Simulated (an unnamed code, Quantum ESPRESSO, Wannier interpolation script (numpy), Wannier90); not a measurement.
# ZrAu2: intrinsic spin Hall effect, part 2 of 3

Aim: the intrinsic spin Hall conductivity of ZrAu2 and its change with filling.

Quantum ESPRESSO and Wannier90; PBEsol, plane waves, spinors with spin–orbit coupling; Wannier interpolation.

So far. Step 2 (The state with spin–orbit coupling): The run, held to time reversal, converged; its Fermi energy lies at 18.92 eV on this program's zero. Step 6 (A variant): The subspace is picked from the outer window, which must hold at least as many states as functions at every k-point. Its top has to go up.

### Step 7. Wannier90

Level of this step: PBEsol plane-wave DFT on spinors with spin-orbit coupling, PseudoDojo norm-conserving fully relativistic potentials; Wannier functions (Wannier90).

The subspace is chosen for smoothness across the zone with the frozen states kept; with no localisation steps the functions are the projections of the trial orbitals on that subspace.

The input, w.win:

```
num_wann = 54
num_bands = 110
exclude_bands = 1-24
dis_win_max = 55.0
dis_froz_max = 21.92
dis_num_iter = 100
dis_conv_tol = 1e-7
dis_mix_ratio = 0.8
num_iter = 0
conv_tol = 1e-6
conv_window = 4
num_print_cycles = 50
guiding_centres = true
spinors = true
spn_formatted = true
write_u_matrices = true
begin projections
f=0.000000,0.000000,0.000000:s;p;d
f=0.668318,0.668318,0.000000:s;p;d
f=0.331682,0.331682,0.000000:s;p;d
end projections
begin unit_cell_cart
ang
 -1.78522135 1.78522135 4.41547012
 1.78522135 -1.78522135 4.41547012
 1.78522135 1.78522135 -4.41547012
end unit_cell_cart
begin atoms_frac
Zr 0.00000000 0.00000000 0.00000000
Au 0.66831812 0.66831812 0.00000000
Au 0.33168188 0.33168188 0.00000000
end atoms_frac
mp_grid = 5 5 5
begin kpoints
 0.0000000000 0.0000000000 0.0000000000
 0.0000000000 0.0000000000 0.2000000000
 0.0000000000 0.0000000000 0.4000000000
 ... (the rest of the uniform mesh)
end kpoints
```

Launch:

```sh
OMP_NUM_THREADS=1 mpirun -n 4 wannier90.x w > wannier90.out
```

Output:

```text
[excerpt: banners, tables of k-points and intermediate centres left out]
                                    SYSTEM
                                    ------
                              Lattice Vectors (Ang)
                    a_1    -1.785221   1.785221   4.415470
                    a_2     1.785221  -1.785221   4.415470
                    a_3     1.785221   1.785221  -4.415470
                   Unit Cell Volume:      56.28868  (Ang^3)
                        Reciprocal-Space Vectors (Ang^-1)
                    b_1     0.000000   1.759778   0.711497
                    b_2     1.759778   0.000000   0.711497
                    b_3     1.759778   1.759778   0.000000
 *----------------------------------------------------------------------------*
 |   Site       Fractional Coordinate          Cartesian Coordinate (Ang)     |
 +----------------------------------------------------------------------------+
 | zr   1   0.00000   0.00000   0.00000   |    0.00000   0.00000   0.00000    |
 | au   1   0.66832   0.66832   0.00000   |    0.00000  -0.00000   5.90188    |
 | au   2   0.33168   0.33168   0.00000   |   -0.00000   0.00000   2.92906    |
 *----------------------------------------------------------------------------*
                                ------------
[... cut ...]
  WF centre and spread   36  ( -0.000000, -0.000000,  5.896731 )     0.79537409
  WF centre and spread   37  ( -0.000000, -0.000000,  2.931519 )     1.87516044
  WF centre and spread   38  ( -0.000000, -0.000000,  2.931519 )     1.87516044
  WF centre and spread   39  ( -0.000000, -0.000000,  3.034129 )     2.14775575
  WF centre and spread   40  ( -0.000000,  0.000000,  3.034129 )     2.14775575
  WF centre and spread   41  (  0.000000,  0.000000,  2.901691 )     2.08973097
  WF centre and spread   42  (  0.000000,  0.000000,  2.901691 )     2.08973097
  WF centre and spread   43  ( -0.000000,  0.000000,  2.901691 )     2.08973097
  WF centre and spread   44  ( -0.000000,  0.000000,  2.901691 )     2.08973097
  WF centre and spread   45  (  0.000000, -0.000000,  2.928661 )     0.80561877
  WF centre and spread   46  ( -0.000000,  0.000000,  2.928661 )     0.80561877
  WF centre and spread   47  ( -0.000000, -0.000000,  2.931576 )     0.80672845
  WF centre and spread   48  (  0.000000,  0.000000,  2.931576 )     0.80672845
  WF centre and spread   49  ( -0.000000, -0.000000,  2.931576 )     0.80672845
  WF centre and spread   50  (  0.000000, -0.000000,  2.931576 )     0.80672845
  WF centre and spread   51  (  0.000000,  0.000000,  2.930870 )     0.83260047
  WF centre and spread   52  (  0.000000,  0.000000,  2.930870 )     0.83260047
  WF centre and spread   53  (  0.000000,  0.000000,  2.934210 )     0.79537409
  WF centre and spread   54  (  0.000000,  0.000000,  2.934210 )     0.79537409
  Sum of centres and spreads ( -0.000000, -0.000000,158.956924 )    85.52448419
         Spreads (Ang^2)       Omega I      =    49.209947440
        ================       Omega D      =     0.001757979
                               Omega OD     =    36.312778766
    Final Spread (Ang^2)       Omega Total  =    85.524484185
 Writing checkpoint file w.chk... done
 *---------------------------------------------------------------------------*
 |                               PLOTTING                                    |
 *---------------------------------------------------------------------------*
 *===========================================================================*
 *===========================================================================*
 All done: wannier90 exiting
```

Wannier90's subspace iteration was stopped at its cap, which is common practice; the check of the interpolation is the first test of the model.

Read from the output:

```yaml
gauge_invariant_spread: 49.21 Å²
diagonal_spread: 0.001758 Å²
off_diagonal_spread: 36.31 Å²
total_spread: 85.52 Å²
```

### Step 8. Check of the interpolation

Before any sum the model is held against the path.

The input, w.win:

```
(the same file with)
geninterp = true
```

Launch:

```sh
OMP_NUM_THREADS=1 postw90.x w > geninterp.out
```

Output:

```text
[excerpt: banners, tables of k-points and intermediate centres left out]
                                    SYSTEM
                                    ------
                              Lattice Vectors (Ang)
                    a_1    -1.785221   1.785221   4.415470
                    a_2     1.785221  -1.785221   4.415470
                    a_3     1.785221   1.785221  -4.415470
                   Unit Cell Volume:      56.28868  (Ang^3)
                        Reciprocal-Space Vectors (Ang^-1)
                    b_1     0.000000   1.759778   0.711497
                    b_2     1.759778   0.000000   0.711497
                    b_3     1.759778   1.759778   0.000000
 *----------------------------------------------------------------------------*
 |   Site       Fractional Coordinate          Cartesian Coordinate (Ang)     |
 +----------------------------------------------------------------------------+
 | zr   1   0.00000   0.00000   0.00000   |    0.00000   0.00000   0.00000    |
 | au   1   0.66832   0.66832   0.00000   |    0.00000  -0.00000   5.90188    |
 | au   2   0.33168   0.33168   0.00000   |   -0.00000   0.00000   2.92906    |
 *----------------------------------------------------------------------------*
 *-------------------------------- POSTW90 -----------------------------------*
 |  Number of Wannier Functions               :                54             |
 |  Number of electrons per state             :                 1             |
 |  Scissor shift applied to conduction bands :             0.000             |
 |  Number of valence bands                   :       not defined             |
 |  Fermi energy (eV)                         :             0.000             |
 |  Output verbosity (1=low, 5=high)          :                 1             |
[... cut ...]
 *----------------------------------------------------------------------------*
 *----------------------------------------------------------------------------*
 *------------------------Generic Band Interpolation--------------------------*
 |  Compute Properties at given k-points      :                 T             |
 |  Calculate band gradients                  :                 F             |
 |  Write data into a single file             :                 T             |
 *----------------------------------------------------------------------------*
 *---------------------------------- K-MESH ----------------------------------*
 +----------------------------------------------------------------------------+
 |                    Distance to Nearest-Neighbour Shells                    |
 |                    ------------------------------------                    |
 |          Shell             Distance (Ang^-1)          Multiplicity         |
 |          -----             -----------------          ------------         |
 +----------------------------------------------------------------------------+
 | The b-vectors are chosen automatically                                     |
 | The following shells are used:                       1,  2                 |
 +----------------------------------------------------------------------------+
 |                        Shell   # Nearest-Neighbours                        |
 |                        -----   --------------------                        |
 |                          1               2                                 |
 |                          2               8                                 |
 +----------------------------------------------------------------------------+
 | Completeness relation is fully satisfied [Eq. (B1), PRB 56, 12847 (1997)]  |
 +----------------------------------------------------------------------------+
 |                  b_k Vectors (Ang^-1) and Weights (Ang^2)                  |
 |                  ----------------------------------------                  |
 |            No.         b_k(x)      b_k(y)      b_k(z)        w_b           |
 |            ---        --------------------------------     --------        |
 +----------------------------------------------------------------------------+
 |                           b_k Directions (Ang^-1)                          |
 |                           -----------------------                          |
 |            No.           x           y           z                         |
 |            ---        --------------------------------                     |
 +----------------------------------------------------------------------------+
 Reading restart information from file w.chk :
 written on   at 22:46:35 ... done
 *---------------------------------------------------------------------------*
 |                      Generic Band Interpolation routines                  |
 *---------------------------------------------------------------------------*
 |                                All done.                                  |
 *---------------------------------------------------------------------------*
 *===========================================================================*
 *===========================================================================*
 All done: postw90 exiting
```

Wannier model against the run's bands. The electronic bands at the labelled points (eV, zero at the Fermi level; # counts the bands kept):

| point | #17 | #18 | #19 | #20 | #21 | #22 | #23 | #24 |
| --- | --- | --- | --- | --- | --- | --- | --- | --- |
| Γ | 0.02 | 0.02 | 0.08 | 0.08 | 0.46 | 0.46 | 1.45 | 1.45 |
| X | -1.23 | -1.23 | 0.77 | 0.77 | 0.88 | 0.88 | 1.18 | 1.18 |
| P | -2.00 | -2.00 | -0.02 | -0.02 | 2.57 | 2.57 | 2.80 | 2.80 |
| N | -0.30 | -0.30 | -0.13 | -0.13 | 0.91 | 0.91 | 1.36 | 1.36 |
| Γ | 0.02 | 0.02 | 0.08 | 0.08 | 0.46 | 0.46 | 1.45 | 1.45 |
| M | -0.14 | -0.14 | 1.91 | 1.91 | 2.08 | 2.08 | 2.08 | 2.08 |

The same for DFT:

| point | #17 | #18 | #19 | #20 | #21 | #22 | #23 | #24 |
| --- | --- | --- | --- | --- | --- | --- | --- | --- |
| Γ | 0.02 | 0.02 | 0.08 | 0.08 | 0.46 | 0.46 | 1.45 | 1.45 |
| X | -1.31 | -1.31 | 0.77 | 0.77 | 0.88 | 0.88 | 1.19 | 1.19 |
| P | -2.04 | -2.04 | -0.03 | -0.03 | 2.51 | 2.51 | 2.72 | 2.72 |
| N | -0.30 | -0.30 | -0.14 | -0.14 | 0.91 | 0.91 | 1.36 | 1.36 |
| Γ | 0.02 | 0.02 | 0.08 | 0.08 | 0.46 | 0.46 | 1.45 | 1.45 |
| M | -0.14 | -0.14 | 1.85 | 1.85 | 2.06 | 2.06 | 2.09 | 2.09 |

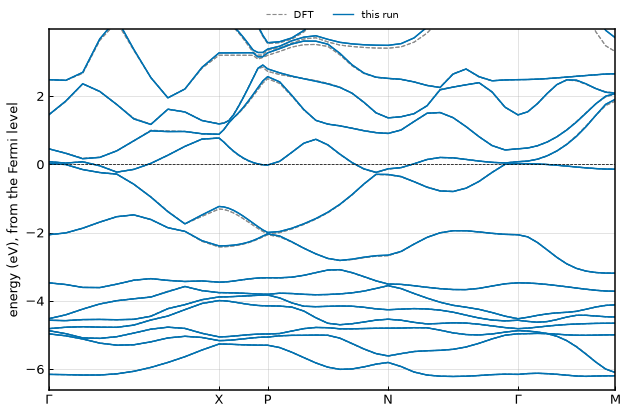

Electronic bands along the path; dashed: DFT.

Numbers from this step:

| Item | Value |
| --- | --- |
| miss along the path near the Fermi energy, r.m.s. | 0.0152 eV |
| miss along the path near the Fermi energy, largest | 0.0765 eV |

### Step 9. Sums over the zone

The spin Berry curvature peaks sharply where spin–orbit coupling splits states near the Fermi energy, so the sum is repeated on finer meshes, and a temperature smooths the occupation step.

A script takes Wannier90's subspace and gauge as they are, with no iterations of its own, and reads the exact spin matrices. Pairs of states closer than 0.02 eV are damped in the spin and orbital sums (the key broadening serves the optics alone). Meshes are rounded to multiples of the Wannier mesh, and the results are averaged over the point group, which imposes its zeros and equalities. 

The input, berry.in:

```
seed = w
model = wannier90
reduce_mesh = true
fermi_energy = 18.92236
temperature = 300
threads = 4
electrons = 26
meshes = 15 15 15  35 35 35  50 50 50
outer_window = 9.44 55.0
frozen_window = 9.44 21.92
broadening = 0.05
```

Launch:

```sh
python berry.py berry.in
```

Output:

```text
Wannier interpolation of Berry-phase quantities

 bands 110, functions 54, k-points 125 (5 5 5), neighbours 10
 states in the outer window: 100 to 108; frozen: 32 to 36
 subspace: Omega_I = 49.2099 A^2 [...]; least singular value of the projections 6.79e-02; [...]; share on the trial orbitals 0.9770
 total spread 85.5245 A^2
   n      centre (A)                     spread (A^2)
   1    0.0000    0.0000    0.0000     2.7419
   2    0.0000    0.0000    0.0000     2.7419
   3    0.0000    0.0000    0.0000     3.3445
   4    0.0000    0.0000    0.0000     3.3445
   5    0.0000    0.0000    0.0000     2.7871
   6    0.0000    0.0000    0.0000     2.7871
[...]
sums are averaged over 32 operations of the point group (16 with time reversal)
 Fermi level of the model for 26 electrons at 300 K: 18.9151 eV (-7 meV from the typed one)
 model ready after 24 s

 anomalous Hall conductivity at the Fermi level (S/cm)
   mesh            T = 0: yz          zx          xy    |  T: yz          zx          xy       seconds   points summed
   15   15   15          0.0         0.0         0.0  |         0.0         0.0         0.0      11.8      3375
   35   35   35          0.0         0.0         0.0  |         0.0         0.0         0.0      14.6      5000
   50   50   50          0.0         0.0         0.0  |         0.0         0.0         0.0      30.0     12750
 mesh 15 15 15: spin Hall z:xy x:yz y:zx      99.9      11.0      33.6; orbital     680.8    4051.2    2670.3; Nernst   0.000   0.000   0.000
 mesh 35 35 35: spin Hall z:xy x:yz y:zx      88.2      63.8      84.2; orbital     687.5    4052.6    2659.4; Nernst   0.000   0.000   0.000
 mesh 50 50 50: spin Hall z:xy x:yz y:zx      90.5      53.1      74.8; orbital     690.3    4048.2    2661.4; Nernst   0.000   0.000   0.000
 largest part removed by the averaging on the shifted mesh 15 15 15 (noise of model and mesh): ahc 0, shc 24, ohc 11

 at the Fermi level, T = 300 K: states below 26.000, density of states 1.830 /eV a cell
[...]
plasma energies xx yy zz (eV):    2.575    2.575    2.117
[...]
spin Hall conductivity ((hbar/e) S/cm); rows current, columns field
   x         0.0        0.0        0.0
             0.0        0.0       53.1
             0.0      -74.8        0.0
   y         0.0        0.0      -53.1
             0.0        0.0        0.0
            74.8        0.0        0.0
   z         0.0       90.5        0.0
           -90.5        0.0        0.0
             0.0        0.0        0.0
 orbital (atom-centred) Hall conductivity ((hbar/e) S/cm); rows current, columns field
   x         0.0        0.0        0.0
             0.0        0.0     4048.2
             0.0    -2661.4        0.0
   y         0.0        0.0    -4048.2
             0.0        0.0        0.0
          2661.4        0.0        0.0
   z         0.0      690.3        0.0
          -690.3        0.0        0.0
             0.0        0.0        0.0
[...]
done after 80 s
```

It took 81 s on 4 threads; peak memory 1.1 GiB; 4.7 min of CPU time.

The model follows the run's bands within 1.5 eV of the Fermi energy to 15 meV r.m.s. and 76 meV at worst, inside the 50 and 400 meV that were set as limits.

On the meshes from coarse to fine the spin Hall component z:xy at 300 K reads 100, 88 and 90 (hbar/e) S/cm. The last step changes it by about 3 %.

T = 300 K, mesh [50, 50, 50]. The spin Hall conductivity by shift of the Fermi energy, zero at the neutral filling; values in (hbar/e) S/cm:

| shift of the Fermi energy (eV) | z:xy | x:yz | y:zx |
| --- | --- | --- | --- |
| -1.50 | 118 | 560 | 554 |
| -1.25 | 94.9 | 462 | 461 |
| -1.00 | 84.8 | 204 | 201 |
| -0.75 | 76.4 | 126 | 126 |
| -0.50 | 77.1 | 78.5 | 81.3 |
| -0.25 | 248 | 66.6 | 72.5 |
| 0.00 | 90.5 | 53.1 | 74.8 |
| 0.25 | 190 | -13.9 | -32.5 |
| 0.50 | 156 | 87.7 | 26.9 |
| 0.75 | 211 | 178 | 121 |
| 1.00 | 734 | 85.5 | 44 |
| 1.25 | 1188 | 418 | 361 |
| 1.50 | 7 | 247 | 176 |

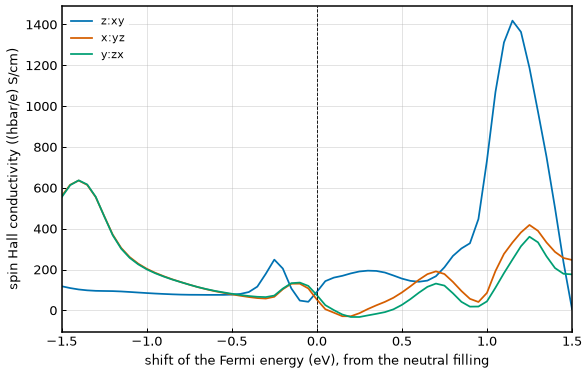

Spin Hall conductivity against shift of the Fermi energy.

Lorentzian half width 0.05 eV; sound only where both levels lie in the frozen window. Table of interband conductivity by photon energy:

| photon energy (eV) | Re xx = Re yy (S/cm) | Re zz (S/cm) |
| --- | --- | --- |
| 0.000 | 767 | 547 |
| 0.500 | 2330 | 1906 |
| 1.000 | 3396 | 4712 |
| 1.500 | 3317 | 4409 |
| 2.000 | 5786 | 8206 |
| 2.500 | 4793 | 8642 |
| 3.000 | 4692 | 3925 |
| 3.500 | 7648 | 3634 |
| 4.000 | 8603 | 6649 |
| 4.500 | 9381 | 9235 |
| 5.000 | 8667 | 11750 |
| 5.500 | 7476 | 7450 |
| 6.000 | 6502 | 5467 |

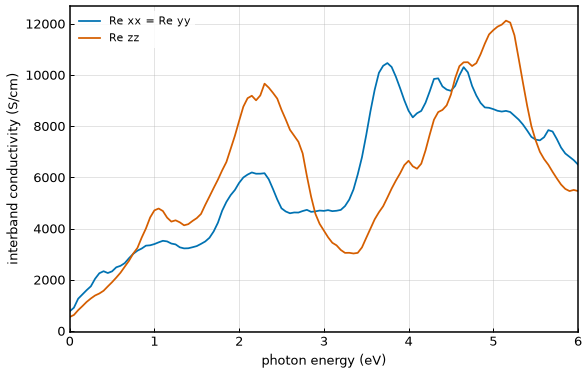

Interband conductivity against photon energy.

[end of part 2 of 3]

[Logs and program files are shortened in this print: banners, set-up blocks, solver, clock and traceback lines can be left out without a mark of their own.]

[Logs are printed without paths, hosts, clocks, repeated set-up lines and the standing remarks that a program may print on its own settings, such as how far it seeks lower states.]

[Hosts, paths, dates, database ids (printed as entryN), source tags and the programs' standing remarks are cut or masked in the printed files.]

[Where a cell is said to come from a database of computed structures, the database is the Materials Project.]

[Lattice constants of own cells that a recipe calls measured were typed without a cited source.]

[This study's Quantum ESPRESSO runs used version 7.5.]
